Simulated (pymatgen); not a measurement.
# CaP seen with X-rays and with neutrons

CaP (space group P6̄2m, No. 189), with a = 7.654 Å and c = 5.721 Å (computed by DFT). The two patterns below are simulations from the same structure, for Cu Kα₁ radiation (1.5406 Å) and neutrons of 1.494 Å (without magnetic scattering). The axis Q = 4π sin θ/λ doesn’t depend on the wavelength, so lines of the same planes stand at the same place.

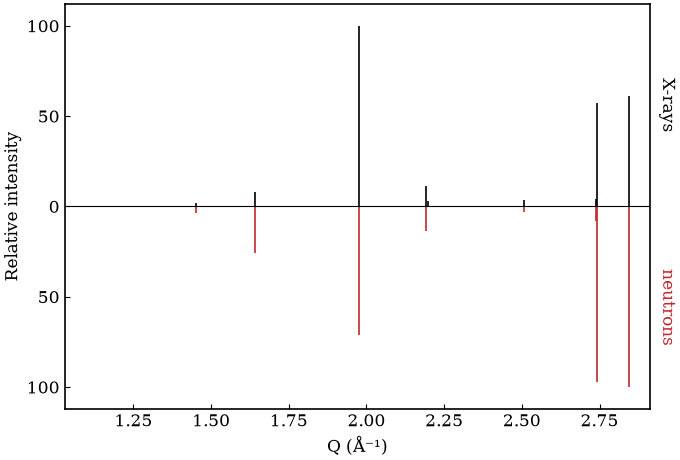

In the range that both cover, (111) (d = 3.181 Å) is the strongest line with X-rays and (300) (d = 2.209 Å) with neutrons. (112) goes from 57 % with X-rays to 97 % with neutrons. (111) goes from 100 % with X-rays to 71 % with neutrons. X-rays scatter from electrons, so Ca with 20 of them outweighs P with 15, and the atoms' scattering falls off towards high Q. Neutrons scatter from nuclei, without such a fall-off, and with scattering lengths that have nothing to do with the number of electrons: 4.7 fm for Ca and 5.1 fm for P. The X-ray pattern was computed with a B factor of 0.8 Å², the neutron pattern with the atoms at rest. Both patterns are scaled to their strongest line in the range shown; lines under about 0.5 % are missing. The structure is taken as given: this run doesn't tell whether it is the form that the compound takes at room conditions.

Wall times of the underlying runs (pymatgen, CaP), all on 1 thread of Arm Neoverse V2, shared host:

| run | wall time |
| --- | --- |
| X-ray powder pattern | 1.4 s |
| neutron powder pattern | 1.3 s |
